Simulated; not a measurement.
# Energy cuts through the bands of monolayer SrBi₃Cl₃O₄

A single sheet of SrBi₃Cl₃O₄, cut from the crystal (space group I4mm), with relaxed atoms (a = 3.977 Å in the plane). On the left, the states along lines of the zone; on the right, cuts at fixed wave vector, each scaled to its own maximum. Taken from a PBEsol calculation by the program (a plane-wave cutoff of 420 eV and 10 × 10 × 1 k-points). Zero is the highest filled state on the path.

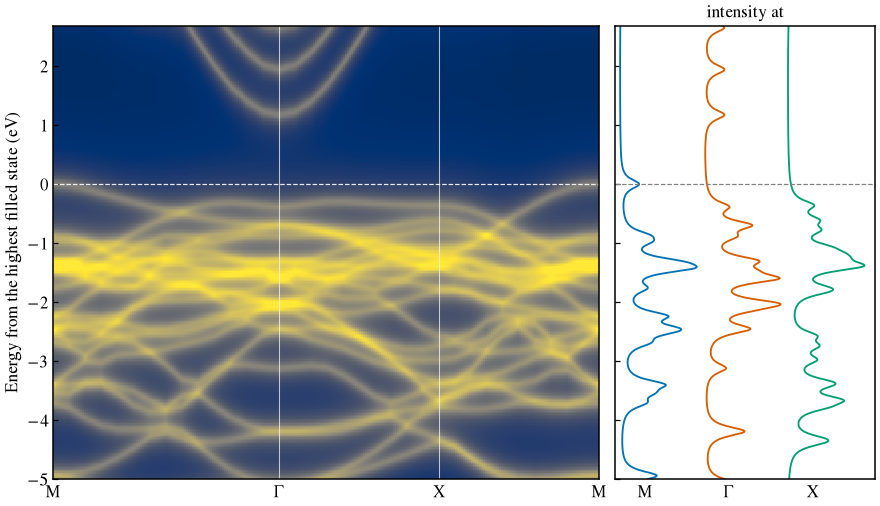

The highest filled state on the path lies at M, the lowest empty one at Γ: an indirect gap of 1.17 eV, with 1.56 eV for the smallest vertical step, at Γ. The layer is polar: the vacuum levels on its two sides differ by 2.9 eV, and that field shifts the states of one face against those of the other. Read downwards, the filled peaks at M begin at 0.00 and −0.94 eV.

For this picture levels are drawn 200 meV wide (full width at half height), and joined by number between the computed points, so a crossing can look like a narrow gap; bright means much weight. Kohn–Sham levels stand in for the energies that photoemission would measure, and matrix elements, which fade or hide some bands in a real spectrum, are left out. Photoemission itself sees only the part below zero. Whether SrBi₃Cl₃O₄ takes this crystal structure at room conditions isn't tested here. Gaps from this functional are too small as a rule. Spin–orbit coupling is left out; a second run with it takes the gap on the mesh from 1.17 to 1.16 eV.

The run (SCF, states at listed k-points, fields at the nuclei and DOS, PBEsol, SrBi3Cl3O4, 11 atoms, k-mesh 10×10×1, cutoff 420 eV) took 31 s on 4 threads of Intel Xeon Platinum 8488C (Sapphire Rapids), shared host.
